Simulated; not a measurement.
**KRuF6: orbital moments and g values**

What g values does KRuF6 have, along which axes, and how far do they hang on the level of theory?

Main program and level: unnamed code; DFT, PBE+U, plane-wave PAW, PAW set soft_2, collinear spin, scalar-relativistic.

## 1. The structure

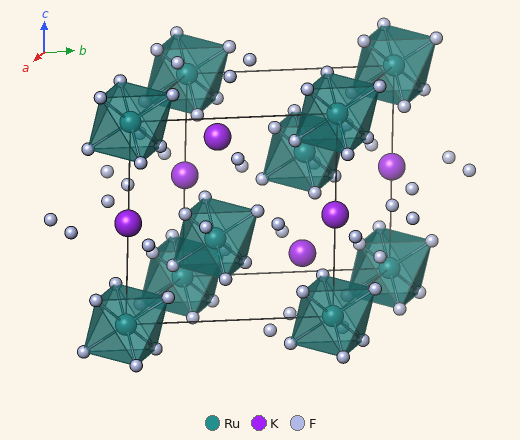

Start, viewed slightly off an axis; ruthenium teal, potassium purple, fluorine light blue. This picture shows the conventional cell, with its axes. Some periodic images of atoms are drawn too.

The structure is a relaxed one from the Materials Project, so its cell can be off by a few per cent.

The primitive cell that is run holds one Ru ion, whose images are parallel to it.

## 2. Ground state and spin-orbit pass

One collinear run gives the spin density, also at the nuclei; a second pass then couples the two spin channels by spin-orbit coupling for several directions of the moment, which gives orbital moments and direction energies. U = 3 eV on Ru is meant to offset the tendency of semilocal functionals to spread the spin.

The input, input.yaml:

```yaml
crystal:
  lattice:
    - [3.7431099244, 2.1610855224, 2.4339904309]
    - [-3.7431099244, 2.1610855224, 2.4339904309]
    - [0.0, -4.3221710449, 2.4339904309]
  atoms:
    - { symbol: Ru, position: [0.0, 0.0, 0.0], spin: 3.0 }
    - { symbol: K, position: [0.5, 0.5, 0.5] }
    - { symbol: F, position: [0.91907673, 0.2682843, 0.2682843] }
    - { symbol: F, position: [0.08092327, 0.7317157, 0.7317157] }
    - { symbol: F, position: [0.7317157, 0.7317157, 0.08092327] }
    - { symbol: F, position: [0.7317157, 0.08092327, 0.7317157] }
    - { symbol: F, position: [0.2682843, 0.91907673, 0.2682843] }
    - { symbol: F, position: [0.2682843, 0.2682843, 0.91907673] }
magnetization:
  spin_polarized: true
kpoints:
  mp_grid: { grid: [4, 4, 4] }
scf:
  lower_state_search: "off"
  occupations: { method: fermi_dirac, width: 0.01 }
hamiltonian:
  xc: pbe
  hubbard: [{ species: Ru, l: d, u_eff: 3 }]
output:
  efg:
    contact_densities: true
    quadrupole_moments_barn: { Ru: 0.079, K: 0.0603 }
  forces: true
  eigenstates:
    nscf_kmesh: { grid: [4, 4, 4] }
    top_band: c61
    magnetocrystalline_anisotropy:
      directions:
# [... lines on directions and stored grids left out ...]
```

Launch:

```
dft run input.yaml --threads 2 --pin off --max-ram 5120MiB --backend cpu --events-out ev --progress --plain --runs-dir out
```

Numbers of over 12 decimals in the logs are rounded to 6 here.

The program printed:

```text
[...]
Ru: output.efg is read without spin–orbit coupling, which moves field gradients at and beside such atoms by some per cent and up to a factor of two; PAW files take it under magnetization.noncollinear and magnetization.spin_orbit
Engine: dft, aarch64-unknown-linux-gnu
Pseudopotentials: kind: paw
Pseudopotential: Ru, paw, valence charge 16, recommended cutoff 420 eV (normal), Ru.paw
Pseudopotential: K, paw, valence charge 9, recommended cutoff 420 eV (normal), K.paw
Pseudopotential: F, paw, valence charge 7, recommended cutoff 420 eV (normal), F.paw
Functional definition: PBE
  parameter kappa = 0.804
  parameter beta = 0.066725
  exchange = pbe_x(kappa = kappa, mu = beta*pi^2/3)
  correlation = pbe_c(beta = beta)
Crystal: 8 atoms, lattice volume = 118.134 Å³
Basis set: ecut = 420 eV, 2319 PW (Γ), exchange–correlation on 72×72×72 points (8 copies of the dense FFT grid, shifted against one another)
Bands: 43, of which v1, the nominal top of the filled ones, is band 34 counted from 1 (33 counted from 0)
Symmetry: 12 space group operations
Space group: R-3m (ITA 166), of the structure as read, at distance tolerance 4.9e-5 Å
Magnetic group: BNS 166.97 (UNI 1327), of the structure as read, at distance tolerance 4.9e-5 Å
k-points: 13 of 64
Non-local potential: Ru, projectors of the file, l = 0: 3, l = 1: 2, l = 2: 2, l = 3: 1
Non-local potential: K, projectors of the file, l = 0: 3, l = 1: 2, l = 2: 2
Non-local potential: F, projectors of the file, l = 0: 2, l = 1: 2, l = 2: 1
PAW form: soft (Blöchl's): semilocal exchange-correlation on the pseudo side does not see the compensation charge
PAW one-centre angular grid: Ru, 590 points (default); XC on 64 Gauss nodes
PAW one-centre angular grid: K, 110 points (default); XC on 64 Gauss nodes
PAW one-centre angular grid: F, 110 points (default); XC on 64 Gauss nodes
Initial density: superposition of atomic densities (chi_scale 0.1, normalization cell, long waves kept (reshape's long-wave potential 0.01 eV rms))
Starting moments: Σ|m| = 3 μB on 1 of 8 sites
Initial wavefunctions: pseudopotential atomic-orbital guess
Functional: x = pbe(κ = 0.804, μ = 0.219515), c = pbe(β = 0.066725)
SCF iter   1: F=—  HF=-12266.194649 eV  |F-HF|=—  |Δ(HF+E_count)|=         —  Δρ=4.83e-2 (↑4.83e-2 ↓4.09e-2)  dr2=6.42e0  dr2_m=4.53e-1  M=3.000 μB ∫|m|=3.235 μB  β_m=0.30  ethr=3.10e-3  ⟨swp⟩=7.0  Hψ=4585  notcnv=0
preconditioner: auto → Resta (q_TF=auto, 2.482 Å⁻¹)  ε∞=4.4  [insulator: Δε(μ)=1.345 eV  Ē_g=13.981 eV  σ=0.010 eV  W_gap=1.00  n_scr=24 (ndim 8)  ℏωp=25.8 eV  f_vac=0.091  D(μ)=0.00/eV (n_scr^D=0)  ε∞_Penn≈4.4]
spin=Collinear: Resta preconditioning applied to the charge; magnetization (m = ρ↑ − ρ↓) channel mixes plain (no charge-response kernel on spin).
SCF iter   2: F=—  HF=-12265.302334 eV  |F-HF|=—  |Δ(HF+E_count)|=   8.92e-1  Δρ=3.13e-2 (↑3.13e-2 ↓2.13e-2)  dr2=2.90e0  dr2_m=2.50e-1  M=3.000 μB ∫|m|=3.205 μB  β_m=0.30  ethr=3.10e-3  ⟨swp⟩=2.5  Hψ=2087  notcnv=0  defer=103
Mixer restart at iter 2: flushing history
spin-set hold released at iteration 2 (the charge has settled, or the pull on large starting moments outlasts its swing): the magnetisation degrees of freedom join the quasi-Newton model from the next iteration; the mixer history was flushed
SCF iter   3: F=—  HF=-12265.059236 eV  |F-HF|=—  |Δ(HF+E_count)|=   2.43e-1  Δρ=2.28e-2 (↑2.28e-2 ↓1.50e-2)  dr2=1.72e0  dr2_m=1.39e-1  M=3.000 μB ∫|m|=3.178 μB  β_m=0.65  ethr=3.10e-3  ⟨swp⟩=2.5  Hψ=1810  notcnv=0  defer=102
SCF iter   4: F=—  HF=-12264.655631 eV  |F-HF|=—  |Δ(HF+E_count)|=   4.04e-1  Δρ=1.07e-2 (↑4.23e-3 ↓1.07e-2)  dr2=2.74e-1  dr2_m=1.84e-2  M=3.000 μB ∫|m|=3.101 μB  β_m=0.66  ethr=2.57e-3  ⟨swp⟩=3.8  Hψ=2437  notcnv=0  defer=110
SCF iter   5: F=—  HF=-12264.616650 eV  |F-HF|=—  |Δ(HF+E_count)|=   3.90e-2  Δρ=4.59e-3 (↑4.59e-3 ↓2.48e-3)  dr2=7.13e-2  dr2_m=2.96e-3  M=3.000 μB ∫|m|=3.095 μB  β_m=0.74  ethr=4.09e-4  ⟨swp⟩=2.4  Hψ=1998  notcnv=0  defer=111
SCF iter   6: F=—  HF=-12264.602310 eV  |F-HF|=—  |Δ(HF+E_count)|=   1.43e-2  Δρ=1.73e-3 (↑1.73e-3 ↓1.20e-3)  dr2=1.16e-2  dr2_m=3.97e-4  M=3.000 μB ∫|m|=3.088 μB  β_m=0.82  ethr=1.06e-4  ⟨swp⟩=2.5  Hψ=1271  notcnv=0  defer=112
SCF iter   7: F=—  HF=-12264.599422 eV  |F-HF|=—  |Δ(HF+E_count)|=   2.89e-3  Δρ=3.05e-4 (↑3.05e-4 ↓2.62e-4)  dr2=7.02e-4  dr2_m=4.73e-6  M=3.000 μB ∫|m|=3.084 μB  β_m=0.80  ethr=1.73e-5  ⟨swp⟩=2.8  Hψ=1905  notcnv=0  defer=112
SCF iter   8: F=—  HF=-12264.599330 eV  |F-HF|=—  |Δ(HF+E_count)|=   9.16e-5  Δρ=1.07e-4 (↑5.50e-5 ↓1.07e-4)  dr2=3.58e-5  dr2_m=2.59e-6  M=3.000 μB ∫|m|=3.083 μB  β_m=0.90  ethr=1.05e-6  ⟨swp⟩=2.5  Hψ=1680  notcnv=0  defer=112
SCF iter   9: F=—  HF=-12264.599352 eV  |F-HF|=—  |Δ(HF+E_count)|=   2.14e-5  Δρ=1.57e-5 (↑1.50e-5 ↓1.57e-5)  dr2=6.92e-7  dr2_m=1.40e-7  M=3.000 μB ∫|m|=3.084 μB  β_m=0.94  ethr=5.34e-8  ⟨swp⟩=2.0  Hψ=1754  notcnv=0  defer=112
SCF iter  10: F=-12264.599353 eV  HF=-12264.599353 eV  |F-HF|=2.71e-8  |Δ(HF+E_count)|=   7.26e-7  Δρ=2.84e-6 (↑2.84e-6 ↓2.30e-6)  dr2=1.99e-8  dr2_m=1.95e-9  M=3.000 μB ∫|m|=3.084 μB  ethr=1.49e-10  ⟨swp⟩=16.2  Hψ=8144  notcnv=0
SCF 1 converged in 10 iterations: F = -12264.599353 eV  dr2 = 1.99e-8
  greatest PAW one-centre occupation: 0.999 electrons in one spin orbital (limit 2), on the Ru atom at site 0 (counted from 0), in its partial waves of l = 0
NSCF: frozen V_eff on 13 k-points
Magnetocrystalline anisotropy: 0 of 13 k-points coupled
Magnetocrystalline anisotropy: 13 of 13 k-points coupled
SCF converged after 10 iterations
Magnetization: 3.0000 μB (35.0000 up, 32.0000 down)
Absolute magnetization: 3.0907 μB (∫|ρ↑−ρ↓|, with the PAW one-centre terms)
Spin contamination: 0.0081 ħ² per cell (⟨S²⟩ above its minimum at these occupations)
Per-site moments (μB) at R_I (Å): [(1.593070, 0.772604), (0.00147888, 1.161149), (0.116771, 0.772604), (0.116771, 0.772604), (0.116771, 0.772604), (0.116771, 0.772604), (0.116771, 0.772604), (0.116771, 0.772604)]
Free energy (F): -12264.599353 eV
Harris-Foulkes:  -12264.599353 eV  (|F-HF|=2.71e-8)
Internal energy: -12264.599353 eV  (E = F + TS)
E sigma→0 (E₀):  -12264.599353 eV
Fermi energy:    3.096227 eV
[...]
--- Forces (eV/Å), atoms counted from 1 ---
  atom   1  Ru    -0.00000000     0.00000000    -0.00000000
  atom   2  K      0.00000000     0.00000000     0.00000000
  atom   3  F     -0.14606373    -0.08432993     0.13428964
  atom   4  F      0.14606373     0.08432993    -0.13428964
  atom   5  F     -0.00000000    -0.16865987    -0.13428964
  atom   6  F     -0.14606373     0.08432993    -0.13428964
  atom   7  F      0.14606373    -0.08432993     0.13428964
  atom   8  F      0.00000000     0.16865987     0.13428964
  max |Σ_I F_I| component: 2.83e-17 eV/Å
--- PAW observables at the nuclei: V_zz in 10²¹ V/m², potentials from the cell's mean, atoms counted from 1 ---
  atom   1  Ru V_zz =    -0.519861   η = 0.0000   by run symmetry: allowed   C_q = -0.9930 MHz
            electrostatic potential = -6780.843952 V   contact ρ = 719501.424798 e/Å³   contact ρ_s (e/Å³): all electrons -5.490069, valence +6.670663
[...]
atom   4  F  V_zz =   +13.825174   η = 0.0962   by run symmetry: allowed
            electrostatic potential = -734.984874 V   contact ρ = 3128.929518 e/Å³   contact ρ_s (e/Å³): all electrons +0.111983, valence +0.318928
  atom   5  F  V_zz =   +13.825174   η = 0.0962   by run symmetry: allowed
            electrostatic potential = -734.984874 V   contact ρ = 3128.929518 e/Å³   contact ρ_s (e/Å³): all electrons +0.111983, valence +0.318928
  atom   6  F  V_zz =   +13.825174   η = 0.0962   by run symmetry: allowed
            electrostatic potential = -734.984874 V   contact ρ = 3128.929518 e/Å³   contact ρ_s (e/Å³): all electrons +0.111983, valence +0.318928
  atom   7  F  V_zz =   +13.825174   η = 0.0962   by run symmetry: allowed
            electrostatic potential = -734.984874 V   contact ρ = 3128.929518 e/Å³   contact ρ_s (e/Å³): all electrons +0.111983, valence +0.318928
  atom   8  F  V_zz =   +13.825174   η = 0.0962   by run symmetry: allowed
            electrostatic potential = -734.984874 V   contact ρ = 3128.929518 e/Å³   contact ρ_s (e/Å³): all electrons +0.111983, valence +0.318928
--- Band table (eV; the first three rows and the last of 26) ---
[...]
Occupation matrices written to <dir>
```

It took 65 s on 2 threads of Arm Neoverse V1, shared host; peak memory 0.56 GiB.

The cell carries 3.00 μB, S = 3/2 on each ion. Ru (atom 1) has 6 F at 1.87 Å round it and 1.59 μB in its sphere.

The spin-orbit pass, by direction of the magnetisation (its table summed over the atoms):

```tsv
direction	energy (meV)	orbital moment (μB)	on atom 1 (μB)
[1 0 0]	0.0000	-0.0031	-0.0297
[0 1 0]	0.0000	-0.0031	-0.0297
[0 0 1]	0.5007	0.0006	-0.0265
[1 1 0]	0.0000	-0.0031	-0.0297
[1 0 1]	0.2495	-0.0013	-0.0280
[0 1 1]	0.2490	-0.0013	-0.0279
[1 1 1]	0.1666	-0.0019	-0.0286
```

With g(n) = 2.0023 + L(n)/S, L and S summed over the cell's ions (S = 3/2), fitted to a symmetric tensor and averaged over the point group, the principal values are:

```tsv
g	axis x	axis y	axis z
2.0002	0.00	1.00	0.00
2.0002	1.00	0.00	0.00
2.0027	0.00	0.00	1.00
```

The direction energies per ion, fitted to a tensor and divided by S(S − 1/2), give D = +2.69 cm⁻¹ (+80.7 GHz).

Contact couplings, A_iso = (4μ₀/3h) μB g_N μN ρ_s(0)/2S, with the ion's S:

```tsv
atom	nucleus	atoms with this value	A_iso (MHz)
1	⁹⁹Ru	1	55.5
3	¹⁹F	6	23.2
2	³⁹K	1	0.4
```

The ion's own value rests on core polarisation and comes out too small in this program at this level.

## 3. Cost against result

No level is known beforehand to be right for these quantities, so the functional, U and numerical settings are varied. All functionals run on PAW datasets made for PBE.

Times are on 2 threads of Arm Neoverse V1, shared host.

```tsv
run	mesh	time	moment (μB)	g₁	g₂	g₃	D (MHz)	A_iso ⁹⁹Ru (MHz)	A_iso ¹⁹F (MHz)
PBE+U Ru 3 eV	4×4×4	65 s	3.00	2.0002	2.0002	2.0027	80720	55.5	23.2
PBE	4×4×4	63 s	3.00	1.9935	1.9935	1.9957	81653	54.7	24.2
r2SCAN	4×4×4	43 s	3.00	1.9959	1.9959	1.9978	62598	73.9	47.9
PBE+U Ru 3 eV, cutoff 350 eV	4×4×4	62 s	3.00	2.0004	2.0004	2.0028	80998	55.8	23.4
PBEsol+U Ru 3 eV	4×4×4	66 s	3.00	1.9993	1.9993	2.0018	83460	49.4	15.0
```

## 4. Results

```json
{"spin": "S = 3/2 on Ru, 6 F at 1.87 Å", "g": "⊥ 2.0002, ∥ 2.0027", "D": "+2.69 cm⁻¹ (+80.7 GHz)", "A_iso on Ru, atom 1": "55.5 MHz (⁹⁹Ru)", "A_iso on F, atom 3": "23.2 MHz (¹⁹F), unsettled: 15.0 to 47.9 over the runs", "A_iso on K, atom 2": "0.4 MHz (³⁹K)"}
```

As a paramagnet of local spins, KRuF6 has S = 3/2 on each ion and g = ⊥ 2.0002, ∥ 2.0027, with D = +2.69 cm⁻¹ (+80.7 GHz) (PBE+U Ru 3 eV); the run puts the contact coupling on Ru at 55 MHz. D > 0: the spin prefers the plane across the main axis. The mean g shift is -0.008 at U = 0 eV and -0.001 at U = 3 eV. The run with cutoff 350 eV moves g by 0.0002. Over the levels the principal g values move by up to 0.0070. Over the levels whose D holds up it spans +2.09 cm⁻¹ (+62.6 GHz) to +2.78 cm⁻¹ (+83.5 GHz). Orbital moments are counted in the atomic spheres alone. The contact coupling of a d ion comes from core polarisation, which the runs underestimate, at times by more than half, by the functional and perhaps by the program's treatment of the core; the orbital part of the hyperfine coupling isn't included. The parallel pattern is a device, not a claim about the crystal's order. In it the couplings also hold the fields sent by neighbouring ions, which cancel in part in other patterns, so they aren't those of a dilute ion. In a concentrated magnet the direction energies also hold anisotropic exchange.

[Logs are printed without paths, hosts, clocks, repeated set-up lines and the standing remarks that a program may print on its own settings, such as how far it seeks lower states.]

[Hosts, paths, dates, database ids (printed as entryN), source tags and the programs' standing remarks are cut or masked in the printed files.]

[A later check with an all-electron program, on Mn²⁺ in one crystal, gave about the same coupling, so for Mn the shortfall against experiment is probably not the program's treatment of the core; other ions were not checked so.]
